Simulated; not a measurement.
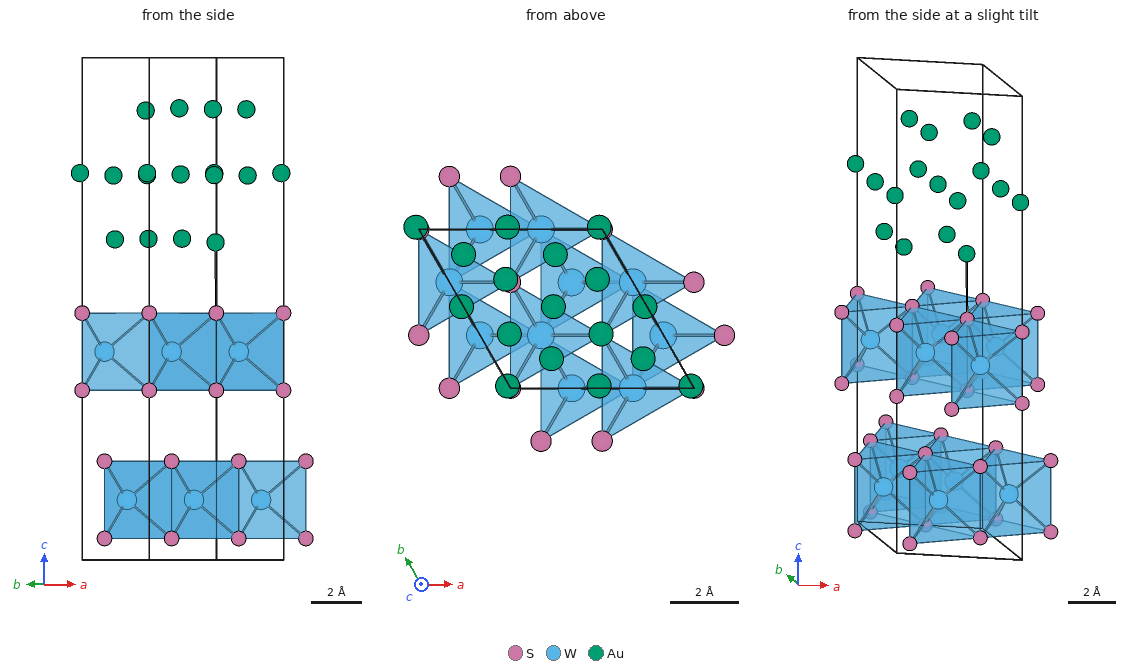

A polyhedral picture of a periodic stack of two materials, seen from the side, from above and from the side at a slight tilt; the box is the simulation cell in a reduced setting, and 1×1 cells are drawn in the plane (a layer on the cell's face shows at both ends).

What is joined to what, and on which faces?

Answer. WS2 (0 0 1) (R3m, 18 atoms) and Au (1 1 1) (Fm-3m, 12 atoms).

Give the in-plane cell and the period of the stack.

Answer. The in-plane vectors are 5.47 and 5.47 Å long, those of WS2, to which Au is strained; the stack repeats after 20.5 Å.

The atoms and the stacking vector were relaxed with DFT PBE+D3(BJ), scalar-relativistic, plane waves, PAW, the in-plane cell held. The two parents, named as they started, are listed structures, not always the stable forms, and thin layers can change their stacking on relaxation.

The PBE+D3(BJ) cell relaxation behind this (30 atoms in its input) took 22 min (wall time) on 4 threads of Intel Xeon 6975P-C (Granite Rapids), with a peak memory of 7.2 GiB. The host was shared with other jobs. The program was a development build.
